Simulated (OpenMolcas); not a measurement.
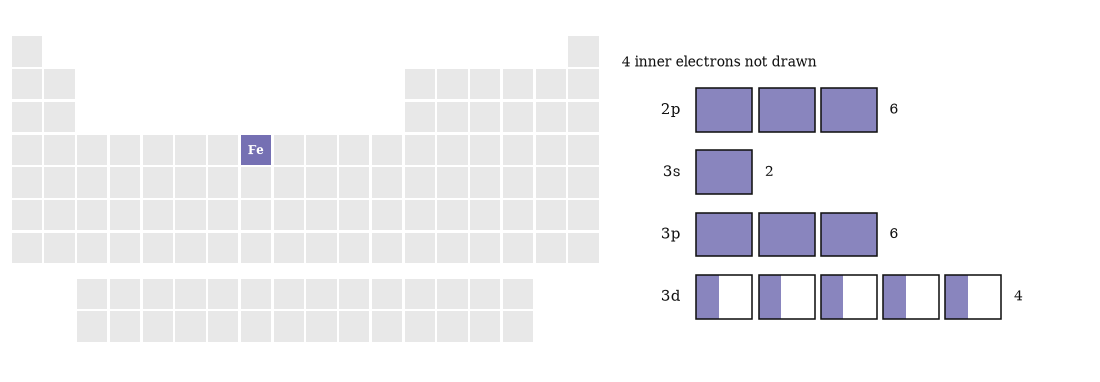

Left, the place of iron in the periodic table; right, the outer shells of the leading configuration of the lowest level: a box for each of the 2l + 1 orbitals, shaded by the share of the shell that is filled, with the electron count at the right.

Multiconfigurational calculation for Fe⁴⁺ (part 1 of 2)

Fe⁴⁺, among 6 point charges of −1.5 e at 1.92 Å, octahedron (Oh), whose field is part of the energies. Computed at this level: state-averaged CASSCF, active space 4 electrons in the shell 3d, basis ANO-RCC-VDZP, DKH2 scalar Hamiltonian, spin-orbit coupling by RASSI with atomic mean-field integrals (OpenMolcas).

### Input file
```
&GATEWAY
Coord
1

Fe 0.0 0.0 0.0
Basis=ANO-RCC-VDZP
Group=XYZ
NoMove
AngMom=0.0 0.0 0.0
AMFI
XField
3 Angstrom 0
1.920000 0.000000 0.000000 -1.500000
0.000000 1.920000 0.000000 -1.500000
0.000000 0.000000 1.920000 -1.500000
&SEWARD
&RASSCF
FileOrb=start.orb
Symmetry=1
Spin=5
nActEl=4 0 0
Inactive=3 6
Ras2=5 0
CIRoot=5 5 1
SDav=5
CIMx=300
Iter=120 100
PrWF=0.3
OrbListing=Nothing
MaxOrb=0
>>> COPY $Project.JobIph JOB001
&RASSCF
FileOrb=start.orb
Symmetry=1
Spin=3
nActEl=4 0 0
Inactive=3 6
Ras2=5 0
CIRoot=45 45 1
SDav=45
CIMx=300
Iter=120 100
PrWF=0.3
OrbListing=Nothing
MaxOrb=0
>>> COPY $Project.JobIph JOB002
&RASSCF
FileOrb=start.orb
Symmetry=1
Spin=1
nActEl=4 0 0
Inactive=3 6
Ras2=5 0
CIRoot=50 50 1
SDav=50
CIMx=300
Iter=120 100
PrWF=0.3
OrbListing=Nothing
MaxOrb=0
>>> COPY $Project.JobIph JOB003
&RASSI
NrOfJobIphs=3 5 45 50
1 2 3 4 5
1 2 3 4 5 6 7 8 9 10 11 12 13 14 15 16 17 18 19 20 21 22 23 24 25 26 27
28 29 30 31 32 33 34 35 36 37 38 39 40 41 42 43 44 45
1 2 3 4 5 6 7 8 9 10 11 12 13 14 15 16 17 18 19 20 21 22 23 24 25 26 27
28 29 30 31 32 33 34 35 36 37 38 39 40 41 42 43 44 45 46 47 48 49 50
IphNames
JOB001
JOB002
JOB003
EJob
SpinOrbit
DIPRint=1.0
SOCoupling=1000.0
Subsets=2
Property=9
'ANGMOM' 1 'ANGMOM' 2 'ANGMOM' 3 'MLTPL  1' 1 'MLTPL  1' 2 'MLTPL  1' 3
'AMFI' 1 'AMFI' 2 'AMFI' 3
SOProperty=3
'ANGMOM' 1 'ANGMOM' 2 'ANGMOM' 3
```

The file start.orb holds starting orbitals from an earlier step. A driver script formed the levels outside the program, from RASSI's spin-orbit matrix and the active-space energies, averaged over the components of each term or state.

Hardware: 1 thread of Intel Xeon (Granite Rapids), 128 GiB of memory available, shared host.

Command:
```bash
OMP_NUM_THREADS=1 MOLCAS_MEM=1689 MOLCAS_PROJECT=a pymolcas a.inp > a.log  # once for each step of the input, in one work folder
```

### Log (extracts)
```
--- SEWARD ---
Basis set label: FE.ANO-RCC...5S4P2D1F.

      Electronic valence basis set:
      ------------------
      Associated Effective Charge  26.000000 au
      Associated Actual Charge     26.000000 au
      Nuclear Model: Point charge

      Shell  nPrim  nBasis  Cartesian Spherical Contaminant
         s      21       5        X
         p      15       4        X
         d      10       2                 X
         f       6       1                 X
                  Relativistic Douglas-Kroll-Hess integrals:
                    - DKH order of Hamiltonian: 2
                    - DKH order of Properties : 0
                  Atomic mean-field integrals
--- RASSCF ---
Wave function specifications:
      -----------------------------

      Number of closed shell electrons          18
      Number of electrons in active shells       4
      Max number of holes in RAS1 space          0
      Max nr of electrons in RAS3 space          0
      Number of inactive orbitals                9
      Number of active orbitals                  5
      Number of secondary orbitals              20
      Spin quantum number                      2.0
      State symmetry                             1
Orbital specifications:
      -----------------------

      Symmetry species                           1   2
                                                ag  au
      Frozen orbitals                            0   0
      Inactive orbitals                          3   6
      Active orbitals                            5   0
      RAS1 orbitals                              0   0
      RAS2 orbitals                              5   0
      RAS3 orbitals                              0   0
      Secondary orbitals                         7  13
      Deleted orbitals                           0   0
      Number of basis functions                 15  19
      Number of CSFs                             5
      Number of root(s) required                 5
      Iter CI   SX   CI       RASSCF       Energy    max ROT     max BLB   max BLB  Level Ln srch  Step   QN
          iter iter root      energy       change     param      element    value   shift minimum  type update
 Nr of preliminary CI iterations:   1
      Total energies have been shifted. Add                -1000.00 au
        1   1    5    0  -276.83479062    0.00E+00  -2.36E-01*   4  10 2 -6.49E-01*  0.00   0.00    SX    NO
        2   1    5    0  -277.40349743   -5.69E-01*  2.54E-02    6  12 2  2.38E-01*  0.00   0.00    SX    NO
        3   1    4    0  -277.41952498   -1.60E-02* -2.19E-02    6  12 2 -3.66E-02*  0.00   0.00    SX    NO
        4   1    4    0  -277.42124908   -1.72E-03* -9.39E-03    6  12 2  2.32E-02*  0.00   0.00    SX    NO
        5   1    4    0  -277.42160240   -3.53E-04*  3.05E-03    6  12 2 -1.03E-02*  0.00   0.68    QN   YES
        6   1    3    0  -277.42170661   -1.04E-04*  6.76E-05    6  12 2 -1.13E-04*  0.00   1.02    QN   YES
        7   1    2    0  -277.42170665   -3.62E-08* -7.63E-07    4  10 2  5.73E-06   0.00   1.00    QN   YES
        8   1    2    0  -277.42170665   -2.27E-11   5.37E-08    6  12 2  4.57E-07   0.00   1.06    QN   YES
      Convergence after  8 iterations
        9   1    2    0  -277.42170665    1.59E-12   5.37E-08    6  16 2  8.75E-09   0.00   1.06    QN   YES
      Natural orbitals and occupation numbers for root  1
      sym 1:   1.000000   1.000000  -0.000000   1.000000   1.000000
      Natural orbitals and occupation numbers for root  2
      sym 1:   1.000000   1.000000  -0.000000   1.000000   1.000000
      Natural orbitals and occupation numbers for root  3
      sym 1:   1.000000   1.000000   1.000000  -0.000000   1.000000
::    RASSCF root number  1 Total energy:  -1277.42701173
::    RASSCF root number  2 Total energy:  -1277.42701173
::    RASSCF root number  3 Total energy:  -1277.41816993
::    RASSCF root number  4 Total energy:  -1277.41816993
::    RASSCF root number  5 Total energy:  -1277.41816993
--- RASSCF ---
Wave function specifications:
      -----------------------------

      Number of closed shell electrons          18
      Number of electrons in active shells       4
      Max number of holes in RAS1 space          0
      Max nr of electrons in RAS3 space          0
      Number of inactive orbitals                9
      Number of active orbitals                  5
      Number of secondary orbitals              20
      Spin quantum number                      1.0
      State symmetry                             1
Orbital specifications:
      -----------------------

      Symmetry species                           1   2
                                                ag  au
      Frozen orbitals                            0   0
      Inactive orbitals                          3   6
      Active orbitals                            5   0
      RAS1 orbitals                              0   0
      RAS2 orbitals                              5   0
      RAS3 orbitals                              0   0
      Secondary orbitals                         7  13
      Deleted orbitals                           0   0
      Number of basis functions                 15  19
      Number of CSFs                            45
      Number of root(s) required                45
      Iter CI   SX   CI       RASSCF       Energy    max ROT     max BLB   max BLB  Level Ln srch  Step   QN
          iter iter root      energy       change     param      element    value   shift minimum  type update
 Nr of preliminary CI iterations:   1
      Total energies have been shifted. Add                -1000.00 au
        1   1    3    0  -277.23479120    0.00E+00  -1.47E-02    4  11 1 -1.72E-02*  0.00   0.00    SX    NO
        2   1    4    0  -277.23561286   -8.22E-04* -4.69E-03    6  10 2 -1.41E-02*  0.00   0.00    SX    NO
        3   1    4    0  -277.23571760   -1.05E-04*  2.34E-03    6  10 2  5.40E-03*  0.00   0.00    SX    NO
        4   1    4    0  -277.23573932   -2.17E-05* -1.07E-03    6  10 2 -2.59E-03*  0.00   0.00    SX    NO
        5   1    4    0  -277.23574399   -4.68E-06*  3.39E-04    6  10 2  1.19E-03*  0.00   0.68    QN   YES
        6   1    2    0  -277.23574527   -1.27E-06*  3.39E-07    6  10 2  1.23E-06   0.00   1.00    QN   YES
        7   1    1    0  -277.23574527   -1.82E-12   1.73E-10    6   7 2  3.83E-08   0.00   1.00    QN   YES
      Convergence after  7 iterations
        8   1    1    0  -277.23574527    2.27E-13   1.73E-10    6   7 2  3.85E-08   0.00   1.00    QN   YES
      Natural orbitals and occupation numbers for root  1
      sym 1:   0.993702   0.990390   0.368344   1.428908   0.218655
      Natural orbitals and occupation numbers for root  2
      sym 1:   0.993506   1.429115   0.219823   0.990593   0.366963
      Natural orbitals and occupation numbers for root  3
      sym 1:   1.427508   0.991862   0.211494   0.992261   0.376876
::    RASSCF root number  1 Total energy:  -1277.30767360
::    RASSCF root number  2 Total energy:  -1277.30767360
::    RASSCF root number  3 Total energy:  -1277.30767360
::    RASSCF root number  4 Total energy:  -1277.30417400
::    RASSCF root number  5 Total energy:  -1277.30417400
::    RASSCF root number  6 Total energy:  -1277.29920133
::    RASSCF root number  7 Total energy:  -1277.29920133
::    RASSCF root number  8 Total energy:  -1277.29920133
::    RASSCF root number  9 Total energy:  -1277.29817789
::    RASSCF root number 10 Total energy:  -1277.29817789
::    RASSCF root number 11 Total energy:  -1277.29817789
::    RASSCF root number 12 Total energy:  -1277.28802197
::    RASSCF root number 13 Total energy:  -1277.28802197
::    RASSCF root number 14 Total energy:  -1277.28802197
::    RASSCF root number 15 Total energy:  -1277.28619486
::    RASSCF root number 16 Total energy:  -1277.28235388
::    RASSCF root number 17 Total energy:  -1277.28235388
::    RASSCF root number 18 Total energy:  -1277.28235388
::    RASSCF root number 19 Total energy:  -1277.27487305
::    RASSCF root number 20 Total energy:  -1277.27487305
::    RASSCF root number 21 Total energy:  -1277.27487305
::    RASSCF root number 22 Total energy:  -1277.27435850
::    RASSCF root number 23 Total energy:  -1277.26964157
::    RASSCF root number 24 Total energy:  -1277.26964157
::    RASSCF root number 25 Total energy:  -1277.26964157
::    RASSCF root number 26 Total energy:  -1277.26943580
::    RASSCF root number 27 Total energy:  -1277.26943580
::    RASSCF root number 28 Total energy:  -1277.26248281
::    RASSCF root number 29 Total energy:  -1277.26248281
::    RASSCF root number 30 Total energy:  -1277.26248281
--- RASSCF ---
Wave function specifications:
      -----------------------------

      Number of closed shell electrons          18
      Number of electrons in active shells       4
      Max number of holes in RAS1 space          0
      Max nr of electrons in RAS3 space          0
      Number of inactive orbitals                9
      Number of active orbitals                  5
      Number of secondary orbitals              20
      Spin quantum number                      0.0
      State symmetry                             1
Orbital specifications:
      -----------------------

      Symmetry species                           1   2
                                                ag  au
      Frozen orbitals                            0   0
      Inactive orbitals                          3   6
      Active orbitals                            5   0
      RAS1 orbitals                              0   0
      RAS2 orbitals                              5   0
      RAS3 orbitals                              0   0
      Secondary orbitals                         7  13
      Deleted orbitals                           0   0
      Number of basis functions                 15  19
      Number of CSFs                            50
      Number of root(s) required                50
      Iter CI   SX   CI       RASSCF       Energy    max ROT     max BLB   max BLB  Level Ln srch  Step   QN
          iter iter root      energy       change     param      element    value   shift minimum  type update
 Nr of preliminary CI iterations:   1
      Total energies have been shifted. Add                -1000.00 au
        1   1    3    0  -277.14324895    0.00E+00  -7.36E-03    4  11 1 -8.71E-03*  0.00   0.00    SX    NO
        2   1    4    0  -277.14346339   -2.14E-04*  2.29E-03    4  12 2 -7.18E-03*  0.00   0.00    SX    NO
        3   1    4    0  -277.14348972   -2.63E-05* -1.15E-03    4  12 2  2.68E-03*  0.00   0.00    SX    NO
        4   1    4    0  -277.14349508   -5.36E-06* -5.17E-04    4  12 2 -1.28E-03*  0.00   0.00    SX    NO
        5   1    4    0  -277.14349621   -1.13E-06*  1.63E-04    4  12 2  5.84E-04*  0.00   0.69    QN   YES
        6   1    2    0  -277.14349651   -3.01E-07* -1.23E-07    1  12 2 -2.68E-07   0.00   1.00    QN   YES
        7   1    1    0  -277.14349651    1.82E-12  -4.57E-11    4   9 2  2.60E-08   0.00   0.02    QN   YES
      Convergence after  7 iterations
        8   1    1    0  -277.14349651   -1.14E-12  -4.57E-11    4   9 2  2.59E-08   0.00   0.02    QN   YES
      Natural orbitals and occupation numbers for root  1
      sym 1:   1.081830   1.351070   0.273768   0.377885   0.915448
      Natural orbitals and occupation numbers for root  2
      sym 1:   1.150402   0.273768   0.377885   1.316784   0.881162
      Natural orbitals and occupation numbers for root  3
      sym 1:   1.443306   1.048177   0.078737   0.487786   0.941994
::    RASSCF root number  1 Total energy:  -1277.24772100
::    RASSCF root number  2 Total energy:  -1277.24772100
::    RASSCF root number  3 Total energy:  -1277.24728112
::    RASSCF root number  4 Total energy:  -1277.24728112
::    RASSCF root number  5 Total energy:  -1277.24728112
::    RASSCF root number  6 Total energy:  -1277.24361887
::    RASSCF root number  7 Total energy:  -1277.23939929
::    RASSCF root number  8 Total energy:  -1277.23939929
::    RASSCF root number  9 Total energy:  -1277.23939929
::    RASSCF root number 10 Total energy:  -1277.23912375
::    RASSCF root number 11 Total energy:  -1277.23857445
::    RASSCF root number 12 Total energy:  -1277.23857445
::    RASSCF root number 13 Total energy:  -1277.23857445
::    RASSCF root number 14 Total energy:  -1277.23346847
::    RASSCF root number 15 Total energy:  -1277.23346847
::    RASSCF root number 16 Total energy:  -1277.23346847
::    RASSCF root number 17 Total energy:  -1277.22753423
::    RASSCF root number 18 Total energy:  -1277.22753423
::    RASSCF root number 19 Total energy:  -1277.22147415
::    RASSCF root number 20 Total energy:  -1277.22147415
::    RASSCF root number 21 Total energy:  -1277.22147415
::    RASSCF root number 22 Total energy:  -1277.21836549
::    RASSCF root number 23 Total energy:  -1277.19486281
::    RASSCF root number 24 Total energy:  -1277.18902150
::    RASSCF root number 25 Total energy:  -1277.18902150
::    RASSCF root number 26 Total energy:  -1277.17825277
::    RASSCF root number 27 Total energy:  -1277.17825277
::    RASSCF root number 28 Total energy:  -1277.17825277
::    RASSCF root number 29 Total energy:  -1277.14590449
::    RASSCF root number 30 Total energy:  -1277.14590449
```

(Continued in part 2.) Outcome of the run: converged.

Run time: the OpenMolcas run behind this took 18 s of wall time on one thread of Intel Xeon 6975P-C (Granite Rapids). The machine was shared, so the time is rough.
